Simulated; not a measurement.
**C (P6_3/mmc, 4 atoms in the cell): from the cell to its phonons**

How does C (P6_3/mmc, 4 atoms in the cell) vibrate, and is this structure a minimum?

Calculated with an electronic-structure code; DFT LDA, scalar-relativistic, plane waves, PAW.

The experiments to compare with:

“The phonon dispersion of graphite by inelastic x-ray scattering” (2007, arxiv:0705.2418) quotes from earlier work for C, hexagonal graphite (earlier work): lattice constant a 2.464 Å [literature value from earlier neutron diffraction, different sample]; lattice constant c 6.711 Å [literature value from earlier neutron diffraction, different sample]; infrared mode (A2u mode at Gamma) 107.5 meV [literature value quoted in introductory discussion; measurement details not given]; infrared mode (E1u IR-active mode at Gamma) 196.9 meV [literature value quoted in introductory discussion; measurement details not given].

For C, hexagonal graphite (graphite, earlier literature report), “Can buckling account for the features seen in graphite's Raman spectra?” (2005, arxiv:cond-mat/0510783) quotes earlier work: Raman mode (low-frequency E2g mode, zone centre) 42 cm⁻¹ [literature value quoted in the introduction].

The database entry behind the starting cell differs from later determinations by our own check (0.1 to 0.3 % short, probably kX units), so it need not match the best structure at ambient conditions.

### 1. The starting structure

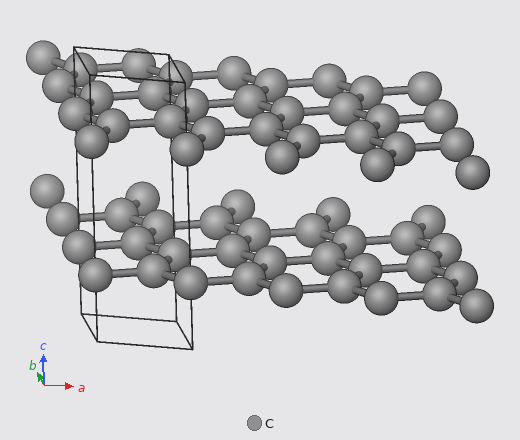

The starting structure, seen slightly off an axis (carbon grey). 4×3×1 cells are drawn. Bonds to atoms that aren't drawn are left out. Some periodic images of atoms are drawn too.

### 2. Relaxation

The cell and atoms are relaxed, since residual forces and stress would shift the frequencies.

input.yaml

```yaml
crystal:
  lattice:
    - [2.456, 0.0, 0.0]
    - [-1.228, 2.1269583917, 0.0]
    - [0.0, 0.0, 6.696]
  atoms:
    - { symbol: C, position: [0.0, 0.0, 0.75] }
    - { symbol: C, position: [0.0, 0.0, 0.25] }
    - { symbol: C, position: [0.3333333333, 0.6666666667, 0.75] }
    - { symbol: C, position: [0.6666666667, 0.3333333333, 0.25] }
kpoints:
  mp_grid: { grid: [24, 24, 8] }
hamiltonian:
  xc: lda
scf:
  occupations: { method: gaussian, width: 0.1 }
output:
  forces: true
  stress: true
  eigenvalues: true
relax:
  adjacent_minimum: "off"
  f_tol: 0.005
  max_steps: 80
  cell: { stress_tol: 0.05 }
```

Started as:

```sh
$ dft run input.yaml --threads 4 --pin off --max-ram 15360MiB --backend cpu --events-out ev --progress --plain --runs-dir out
```

Numbers of over 12 decimals in the logs are rounded to 6 here.

The log of the run:

```text
Engine: dft, aarch64-unknown-linux-gnu
Pseudopotentials: kind: paw
Pseudopotential: C, paw, valence charge 4, recommended cutoff 420 eV (normal), C.paw
Functional definition: SPW92
  exchange = slater_x
  correlation = pw_c
Crystal: 4 atoms, lattice volume = 34.979 Å³
Basis set: ecut = 420 eV, 653 PW (Γ)
Bands: 12, of which v1, the nominal top of the filled ones, is band 8 counted from 1 (7 counted from 0)
Symmetry: 24 space group operations
Space group: P63/mmc (ITA 194), of the structure as read, at distance tolerance 3.3e-5 Å
k-points: 305 of 4608
Non-local potential: C, projectors of the file, l = 0: 2, l = 1: 2, l = 2: 1
PAW form: soft (Blöchl's): semilocal exchange-correlation on the pseudo side does not see the compensation charge
PAW frozen core: C, regenerated for the run's functional, and the local potential with it (the file was generated under x = pbe(κ = 0.804, μ = 0.219515), c = pbe(β = 0.066725))
PAW one-centre angular grid: C, 110 points (default); XC on 64 Gauss nodes
Initial density: superposition of atomic densities (neutral atoms: chi_scale 0, normalization atom), corrected by the library's trained network
Initial wavefunctions: pseudopotential atomic-orbital guess
Functional: x = slater, c = lda
SCF iter   1: F=—  HF=-971.928578 eV  |F-HF|=—  |Δ(HF+E_count)|=         —  Δρ=5.98e-3  dr2=4.32e-3  ethr=1.77e-3  ⟨swp⟩=5.1  Hψ=19594  notcnv=0
preconditioner: auto → none  [metal: Δε(μ)=0.006 eV  Ē_g=15.625 eV  σ=0.100 eV  W_gap=0.03  n_scr=4 (ndim 8)  ℏωp=25.1 eV  f_vac=0.001  D(μ)=0.09/eV (n_scr^D=0)  sad-step TF]
SCF iter   2: F=—  HF=-971.928238 eV  |F-HF|=—  |Δ(HF+E_count)|=   3.40e-4  Δρ=3.35e-3  dr2=1.60e-3  ethr=2.70e-5  ⟨swp⟩=1.4  Hψ=6544  notcnv=0
SCF iter   3: F=—  HF=-971.927962 eV  |F-HF|=—  |Δ(HF+E_count)|=   2.76e-4  Δρ=1.86e-4  dr2=6.67e-6  ethr=1.00e-5  ⟨swp⟩=1.0  Hψ=3661  notcnv=0
SCF iter   4: F=—  HF=-971.927966 eV  |F-HF|=—  |Δ(HF+E_count)|=   3.25e-6  Δρ=4.51e-5  dr2=3.09e-7  ethr=4.17e-8  ⟨swp⟩=2.1  Hψ=5667  notcnv=0
iter 5 did not close the SCF: its close was put off for the readings that it lacked (scf_convergence_deferred on its scf_iter line)
SCF iter   5: F=-971.927966 eV  HF=-971.927966 eV  |F-HF|=5.11e-8  |Δ(HF+E_count)|=   2.53e-7  Δρ=1.50e-5  dr2=6.57e-8  ethr=1.93e-9  ⟨swp⟩=2.0  Hψ=6067  notcnv=0
SCF iter   6: F=-971.927966 eV  HF=-971.927966 eV  |F-HF|=1.15e-9  |Δ(HF+E_count)|=   1.73e-8  Δρ=2.70e-6  dr2=1.71e-9  ethr=4.11e-10  ⟨swp⟩=2.5  Hψ=14317  notcnv=0
SCF 1 converged in 6 iterations: F = -971.927966 eV  dr2 = 1.71e-9
  greatest PAW one-centre occupation: 0.668 electrons in one spin orbital (limit 2), on the C atom at site 1 (counted from 0), in its partial waves of l = 0
relax step   1: F+E_penalty+E_count = -971.92796590 eV  Δ(F+E_penalty+E_count) = +0.000e0 eV  max|allowed force component| = 3.331e-16 eV/Å  Δτ_max = 0.0000 Å  P = -3.893 GPa  Ω = 34.979 Å³  (6 SCF iters, dr2 threshold 1.00e-7 eV, accepted)
Crystal: 4 atoms, lattice volume = 34.640 Å³
Initial density: handed on by an earlier stage of this run
Initial wavefunctions: those handed on with the density
iter 1 solved again at ethr=1.72e-5 eV; its pass at ethr=3.10e-3 eV (dr2=2.76e-3 eV) is discarded
SCF iter   1: F=—  HF=-971.935884 eV  |F-HF|=—  |Δ(HF+E_count)|=         —  Δρ=2.54e-3  dr2=2.62e-3  ethr=1.72e-5  ⟨swp⟩=1.2  Hψ=25589  notcnv=0
preconditioner: auto → none  [metal: Δε(μ)=0.004 eV  Ē_g=15.726 eV  σ=0.100 eV  W_gap=0.02  n_scr=4 (ndim 8)  ℏωp=25.2 eV  f_vac=0.000  D(μ)=0.09/eV (n_scr^D=0)]
SCF iter   2: F=—  HF=-971.934751 eV  |F-HF|=—  |Δ(HF+E_count)|=   1.13e-3  Δρ=7.57e-4  dr2=2.19e-4  ethr=1.64e-5  ⟨swp⟩=2.9  Hψ=6131  notcnv=0
SCF iter   3: F=—  HF=-971.934655 eV  |F-HF|=—  |Δ(HF+E_count)|=   9.51e-5  Δρ=9.63e-5  dr2=9.72e-7  ethr=1.37e-6  ⟨swp⟩=2.2  Hψ=6186  notcnv=0
iter 4 did not close the SCF: its close was put off for the readings that it lacked (scf_convergence_deferred on its scf_iter line)
SCF iter   4: F=-971.934656 eV  HF=-971.934656 eV  |F-HF|=1.29e-9  |Δ(HF+E_count)|=   1.66e-7  Δρ=3.82e-6  dr2=1.48e-9  ethr=6.07e-9  ⟨swp⟩=2.2  Hψ=5577  notcnv=0
iter 5 did not close the SCF: its close was put off for the readings that it lacked (scf_convergence_deferred on its scf_iter line)
SCF iter   5: F=-971.934656 eV  HF=-971.934656 eV  |F-HF|=2.29e-11  |Δ(HF+E_count)|=   2.87e-9  Δρ=8.29e-7  dr2=8.22e-11  ethr=9.23e-12  ⟨swp⟩=2.4  Hψ=6444  notcnv=0
SCF iter   6: F=-971.934656 eV  HF=-971.934656 eV  |F-HF|=5.68e-12  |Δ(HF+E_count)|=  3.18e-12  Δρ=1.77e-7  dr2=8.20e-12  ethr=1.00e-12  ⟨swp⟩=1.1  Hψ=11116  notcnv=0
SCF 2 converged in 6 iterations: F = -971.934656 eV  dr2 = 8.20e-12
  greatest PAW one-centre occupation: 0.670 electrons in one spin orbital (limit 2), on the C atom at site 1 (counted from 0), in its partial waves of l = 0
relax step   2: F+E_penalty+E_count = -971.93465562 eV  Δ(F+E_penalty+E_count) = -6.690e-3 eV  max|allowed force component| = 7.494e-16 eV/Å  Δτ_max = 0.0000 Å  P = -1.202 GPa  Ω = 34.640 Å³  energy of the carried Pulay correction = +1.519e-3 eV  (6 SCF iters, dr2 threshold 4.00e-7 eV, accepted)
Crystal: 4 atoms, lattice volume = 34.519 Å³
iter 1 solved again at ethr=2.68e-6 eV; its pass at ethr=3.10e-3 eV (dr2=4.28e-4 eV) is discarded
SCF iter   1: F=—  HF=-971.935908 eV  |F-HF|=—  |Δ(HF+E_count)|=         —  Δρ=1.05e-3  dr2=4.21e-4  ethr=2.68e-6  ⟨swp⟩=1.1  Hψ=25318  notcnv=0
preconditioner: auto → none  [metal: Δε(μ)=0.004 eV  Ē_g=15.748 eV  σ=0.100 eV  W_gap=0.02  n_scr=4 (ndim 8)  ℏωp=25.3 eV  f_vac=0.000  D(μ)=0.09/eV (n_scr^D=0)]
SCF iter   2: F=—  HF=-971.935726 eV  |F-HF|=—  |Δ(HF+E_count)|=   1.82e-4  Δρ=3.22e-4  dr2=3.59e-5  ethr=2.63e-6  ⟨swp⟩=2.8  Hψ=6117  notcnv=0
SCF iter   3: F=—  HF=-971.935712 eV  |F-HF|=—  |Δ(HF+E_count)|=   1.40e-5  Δρ=4.01e-5  dr2=1.56e-7  ethr=2.24e-7  ⟨swp⟩=2.2  Hψ=6211  notcnv=0
iter 4 did not close the SCF: its close was put off for the readings that it lacked (scf_convergence_deferred on its scf_iter line)
SCF iter   4: F=-971.935712 eV  HF=-971.935712 eV  |F-HF|=8.30e-12  |Δ(HF+E_count)|=   3.07e-8  Δρ=2.12e-6  dr2=7.32e-10  ethr=9.74e-10  ⟨swp⟩=2.2  Hψ=5514  notcnv=0
iter 5 did not close the SCF: its close was put off for the readings that it lacked (scf_convergence_deferred on its scf_iter line)
SCF iter   5: F=-971.935712 eV  HF=-971.935712 eV  |F-HF|=7.96e-13  |Δ(HF+E_count)|=  4.04e-10  Δρ=3.90e-7  dr2=1.43e-11  ethr=4.58e-12  ⟨swp⟩=2.1  Hψ=6102  notcnv=0
SCF iter   6: F=-971.935712 eV  HF=-971.935712 eV  |F-HF|=5.68e-13  |Δ(HF+E_count)|=  1.25e-12  Δρ=6.91e-8  dr2=1.18e-12  ethr=1.00e-12  ⟨swp⟩=1.0  Hψ=8586  notcnv=0
SCF 3 converged in 6 iterations: F = -971.935712 eV  dr2 = 1.18e-12
  greatest PAW one-centre occupation: 0.671 electrons in one spin orbital (limit 2), on the C atom at site 1 (counted from 0), in its partial waves of l = 0
relax step   3: F+E_penalty+E_count = -971.93571201 eV  Δ(F+E_penalty+E_count) = -1.056e-3 eV  max|allowed force component| = 4.256e-16 eV/Å  Δτ_max = 0.0000 Å  P = +0.019 GPa  Ω = 34.519 Å³  energy of the carried Pulay correction = +2.044e-3 eV  (6 SCF iters, dr2 threshold 4.00e-7 eV, accepted)
[...]
relax step   4: F+E_penalty+E_count = -971.93381563 eV  Δ(F+E_penalty+E_count) = +1.896e-3 eV  max|allowed force component| = 5.274e-16 eV/Å  Δτ_max = 0.0000 Å  P = -0.061 GPa  Ω = 34.519 Å³  stress off target by 8.26e-2 GPa  SCF on the basis re-selected at this cell (its energy is not comparable with the rows above)  (8 SCF iters)
[...]
relax step   5: F+E_penalty+E_count = -971.93414701 eV  Δ(F+E_penalty+E_count) = -3.314e-4 eV  max|allowed force component| = 6.106e-16 eV/Å  Δτ_max = 0.0000 Å  P = -0.006 GPa  Ω = 34.458 Å³  energy of the carried Pulay correction = +3.128e-4 eV  (6 SCF iters, dr2 threshold 1.70e-8 eV, accepted)
iter 1 solved again at ethr=1.48e-7 eV; its pass at ethr=3.10e-3 eV (dr2=2.36e-5 eV) is discarded
SCF iter   1: F=—  HF=-971.933815 eV  |F-HF|=—  |Δ(HF+E_count)|=         —  Δρ=1.57e-5  dr2=1.26e-8  ethr=1.48e-7  ⟨swp⟩=3.5  Hψ=30070  notcnv=0
preconditioner: auto → none  [metal: Δε(μ)=0.004 eV  Ē_g=15.744 eV  σ=0.100 eV  W_gap=0.02  n_scr=4 (ndim 8)  ℏωp=25.3 eV  f_vac=0.000  D(μ)=0.09/eV (n_scr^D=0)]
SCF iter   2: F=—  HF=-971.933816 eV  |F-HF|=—  |Δ(HF+E_count)|=   5.18e-7  Δρ=7.77e-6  dr2=2.56e-9  ethr=7.90e-11  ⟨swp⟩=2.6  Hψ=6471  notcnv=0
SCF iter   3: F=—  HF=-971.933816 eV  |F-HF|=—  |Δ(HF+E_count)|=   3.37e-9  Δρ=8.18e-7  dr2=4.12e-11  ethr=1.60e-11  ⟨swp⟩=1.3  Hψ=4080  notcnv=0
iter 4 did not close the SCF: its close was put off for the readings that it lacked (scf_convergence_deferred on its scf_iter line)
SCF iter   4: F=-971.933816 eV  HF=-971.933816 eV  |F-HF|=1.14e-13  |Δ(HF+E_count)|=  4.63e-11  Δρ=7.79e-8  dr2=6.67e-13  ethr=1.00e-12  ⟨swp⟩=2.1  Hψ=5606  notcnv=0
iter 5 did not close the SCF: its close was put off for the readings that it lacked (scf_convergence_deferred on its scf_iter line)
SCF iter   5: F=-971.933816 eV  HF=-971.933816 eV  |F-HF|=1.14e-13  |Δ(HF+E_count)|=  1.14e-13  Δρ=1.72e-8  dr2=2.89e-14  ethr=1.00e-12  ⟨swp⟩=1.0  Hψ=3660  notcnv=0
iter 6 did not close the SCF: its close was put off for the readings that it lacked (scf_convergence_deferred on its scf_iter line)
SCF iter   6: F=-971.933816 eV  HF=-971.933816 eV  |F-HF|=4.55e-13  |Δ(HF+E_count)|=    0.00e0  Δρ=2.59e-9  dr2=1.49e-15  ethr=1.00e-12  ⟨swp⟩=1.0  Hψ=3660  notcnv=0
iter 7 did not close the SCF: its close was put off for the readings that it lacked (scf_convergence_deferred on its scf_iter line)
SCF iter   7: F=-971.933816 eV  HF=-971.933816 eV  |F-HF|=1.14e-13  |Δ(HF+E_count)|=  1.14e-13  Δρ=1.58e-9  dr2=6.04e-16  ethr=1.00e-12  ⟨swp⟩=1.0  Hψ=3660  notcnv=0
SCF iter   8: F=-971.933816 eV  HF=-971.933816 eV  |F-HF|=0.00e0  |Δ(HF+E_count)|=  1.14e-13  Δρ=2.95e-10  dr2=1.73e-17  ethr=1.00e-12  ⟨swp⟩=1.7  Hψ=9337  notcnv=0
SCF 6 converged in 8 iterations: F = -971.933816 eV  dr2 = 1.73e-17
relax step   6: F+E_penalty+E_count = -971.93381575 eV  Δ(F+E_penalty+E_count) = +3.313e-4 eV  max|allowed force component| = 4.256e-16 eV/Å  Δτ_max = 0.0000 Å  P = -0.014 GPa  Ω = 34.458 Å³  stress off target by 3.54e-2 GPa  SCF on the basis re-selected at this cell (its energy is not comparable with the rows above)  (8 SCF iters)
basis re-selected at this cell: Δ(F+E_penalty+E_count) = +3.313e-4 eV, ΔP = -0.007 GPa vs the last step (what re-selecting the basis moved, of the pressure what is left beyond the Pulay correction that the steps carried, after the strain that the cell walked since its last selection, with what the two solves' SCF thresholds leave and, on support functions, any second-order correction that the steps lacked; it is no m [...]
SCF converged after 8 iterations
Free energy (F): -971.933816 eV
Harris-Foulkes:  -971.933816 eV  (|F-HF|=0.00e0)
Internal energy: -971.933382 eV  (E = F + TS)
E sigma→0 (E₀):  -971.933599 eV
Entropy (-TS):   -0.000433 eV (-0.108 meV/atom)
Fermi energy:    6.953327 eV
--- Per-component energies (eV) ---
  E_band       = -34.607789
  E_kinetic    = 366.145057
  E_local      = -612.529456  (includes V_loc(G=0)·N_el)
  E_nonlocal   = 114.293898
  E_hartree    = 182.814203
  E_xc         = -190.714954
  E_vxc        = -237.138883  (∫ρ·V_xc dr)
  E_paw        = -367.850739  (= ΣΔE_a)
  E_vpaw       = -31.006849  (= ΣTr[D̂ρ^β])
  E_aug_tail   = 0.000037  (compensation charges beyond the density's cutoff)
  E_ewald      = -464.342758
  E_core_change = 0.251330  (= ΣΔE_core)
  E_smearing   = -0.000433  (= −TS)
  E_closure    = 0.000000  (closes the sum)
  Σ components = -971.933816   (vs F -971.933816, Δ=0.00e0)
--- Forces (eV/Å), atoms counted from 1 ---
  atom   1  C     -0.00000000    -0.00000000    -0.00000000
  atom   2  C     -0.00000000     0.00000000     0.00000000
  atom   3  C     -0.00000000     0.00000000     0.00000000
  atom   4  C      0.00000000    -0.00000000    -0.00000000
  max |Σ_I F_I| component: 2.22e-16 eV/Å
--- Stress (GPa, compression-positive) ---
       -0.002974       0.000000       0.000000
        0.000000      -0.002974       0.000000
        0.000000       0.000000      -0.035355
  P = ⅓ Tr σ = -0.0138 GPa (-0.138 kbar)
--- Band table (eV; the first three rows and the last of 305) ---
  k-point 0: bands = [... 4 lower, 3.9760, 3.9760, 3.9950, 3.9950, 10.8457, 15.4265, 15.4265, 15.4823]
  k-point 1: bands = [... 4 lower, 3.9768, 3.9768, 3.9942, 3.9942, 11.0466, 15.4286, 15.4286, 15.4791]
  k-point 2: bands = [... 4 lower, 3.9790, 3.9790, 3.9923, 3.9923, 11.6189, 15.4346, 15.4346, 15.4728]
  k-point 304: bands = [... 4 lower, -3.7796, -3.7796, 6.9498, 6.9498, 6.9736, 6.9736, 16.8305, 16.8305]
--- Relaxed structure (4 steps of the walk, 4 accepted, 2 SCFs on fresh bases) ---
  F+E_penalty+E_count = -971.93381575 eV   max|allowed force component| = 4.256e-16 eV/Å   (the final SCF, on the basis selected at the relaxed cell)
  cell:  # Å, volume = 34.4577 Å³
    - [2.444913, 0, 0.0]
    - [-1.222457, 2.117357, 0]
    - [0.0, 0, 6.656234]
  atoms:
    - { symbol: C, position: [0, 0, 0.750000] }
    - { symbol: C, position: [0, 0, 0.25] }
    - { symbol: C, position: [0.333333, 0.666667, 0.750000] }
    - { symbol: C, position: [0.666667, 0.333333, 0.25] }
```

It took 12 s on 4 threads of Arm Neoverse V1, shared host; peak memory 0.41 GiB; 46 s of CPU time.

Relaxation path:

```csv
step,energy less that of the first step (eV),largest force component (eV/Å),pressure (GPa),volume (Å³)
1,0.0000,0.0000,-3.89,34.98
2,-0.0067,0.0000,-1.20,34.64
3,-0.0077,0.0000,0.02,34.52
4*,-0.0059,0.0000,-0.06,34.52
5,-0.0062,0.0000,-0.01,34.46
6*,-0.0059,0.0000,-0.01,34.46
```

Relaxation steps marked * repeat the geometry before them on a plane-wave basis chosen anew for their cell, so energy and pressure can jump there.

Forces are held to the 24 operations that the run works with; a distortion that breaks them can't arise in this run.

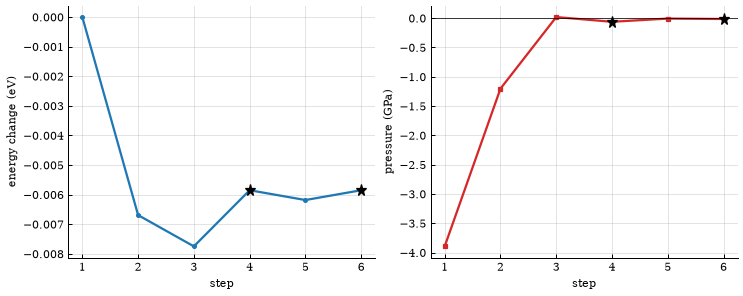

Energy and pressure along the relaxation. Stars mark steps on a basis chosen anew.

```csv
"conventional cell, symmetrised",before,after,change
a (Å),2.456,2.445,-0.5 %
b (Å),2.456,2.445,-0.5 %
c (Å),6.696,6.656,-0.6 %
volume (Å³/atom),8.74,8.61,-1.5 %
```

The relaxed structure:

```xyz
4
Lattice="2.4449 0.0000 0.0000 -1.2225 2.1174 0.0000 0.0000 0.0000 6.6562" Properties=species:S:1:pos:R:3 pbc="T T T"
C     0.0000    0.0000    4.9922
C     0.0000    0.0000    1.6641
C     0.0000    1.4116    4.9922
C     1.2225    0.7058    1.6641
```

This step gave:

```
pressure          : -0.01377 GPa
volume per atom   : 8.614 Å³
gap on the k-mesh : 0 eV
```

In this step the volume went from 8.74 to 8.61 Å³/atom.

### 3. Relaxing to small forces for the phonons

Phonons need a cell at rest on their own settings, so the relaxation is repeated with tight tolerances on forces and stress, using the mesh and the filling of the phonon run that follows.

input.yaml

```yaml
crystal:
  lattice:
    - [2.4449134672, 0.0, 0.0]
    - [-1.2224567336, 2.1173571727, 0.0]
    - [0.0, 0.0, 6.6562341665]
  atoms:
    - { symbol: C, position: [0.0, 0.0, 0.75] }
    - { symbol: C, position: [0.0, 0.0, 0.25] }
    - { symbol: C, position: [0.3333333333, 0.6666666667, 0.75] }
    - { symbol: C, position: [0.6666666667, 0.3333333333, 0.25] }
kpoints:
  mp_grid: { grid: [24, 24, 8] }
hamiltonian:
  xc: lda
scf:
  occupations: { method: methfessel_paxton, width: 0.2 }
output:
  forces: true
  stress: true
  eigenvalues: true
relax:
  adjacent_minimum: "off"
  f_tol: 0.001
  max_steps: 60
  cell: { stress_tol: 0.01 }
```

The log of the run:

```text
[...]
Crystal: 4 atoms, lattice volume = 34.458 Å³
Basis set: ecut = 420 eV, 653 PW (Γ)
Bands: 12, of which v1, the nominal top of the filled ones, is band 8 counted from 1 (7 counted from 0)
Symmetry: 24 space group operations
[...]
k-points: 305 of 4608
[...]
--- Relaxed structure (3 steps of the walk, 3 accepted, 2 SCFs on fresh bases) ---
[...]
cell:  # Å, volume = 34.4220 Å³
    - [2.444903, 0.0, 0.0]
    - [-1.222451, 2.117348, 0.0]
    - [0.0, 0.0, 6.649407]
  atoms:
    - { symbol: C, position: [0, 0, 0.75] }
    - { symbol: C, position: [0, 0, 0.25] }
    - { symbol: C, position: [0.333333, 0.666667, 0.75] }
    - { symbol: C, position: [0.666667, 0.333333, 0.25] }
[key lines of the parts left out:]
SCF converged after 4 iterations
Free energy (F): -971.933768 eV
Fermi energy:    6.959432 eV
P = ⅓ Tr σ = -0.0029 GPa (-0.029 kbar)
```

Elapsed: 9.1 s, on 4 threads; peak memory 0.41 GiB; 35 s of CPU time.

The steps of the relaxation:

```csv
step,energy less that of the first step (eV),largest force component (eV/Å),pressure (GPa),volume (Å³)
1,0.0000,0.0000,-0.01,34.46
2,-0.0001,0.0000,0.00,34.43
3*,0.0000,0.0000,-0.01,34.43
4,-0.0001,0.0000,0.00,34.42
5*,0.0000,0.0000,0.00,34.42
```

Relaxation steps marked * repeat the geometry before them on a plane-wave basis chosen anew for their cell, so energy and pressure can jump there.

The run keeps the 24 symmetry operations that it works with, so distortions that break them were not tested.

```csv
"conventional cell, symmetrised",before,after,change
a (Å),2.445,2.445,-0.0 %
b (Å),2.445,2.445,-0.0 %
c (Å),6.656,6.649,-0.1 %
volume (Å³/atom),8.61,8.61,-0.1 %
```

Numbers from this step:

```yaml
pressure: -0.002912 GPa
volume_per_atom: 8.606 Å³
```

The forces vanish by symmetry and the pressure is -0.003 GPa, within the tolerances set. The cell now holds 8.61 Å³/atom.

(Part 1 of 2 ends here.)

[Logs are printed without paths, hosts, clocks, repeated set-up lines and the standing remarks that a program may print on its own settings, such as how far it seeks lower states.]

[Hosts, paths, dates, database ids (printed as entryN), source tags and the programs' standing remarks are cut or masked in the printed files.]
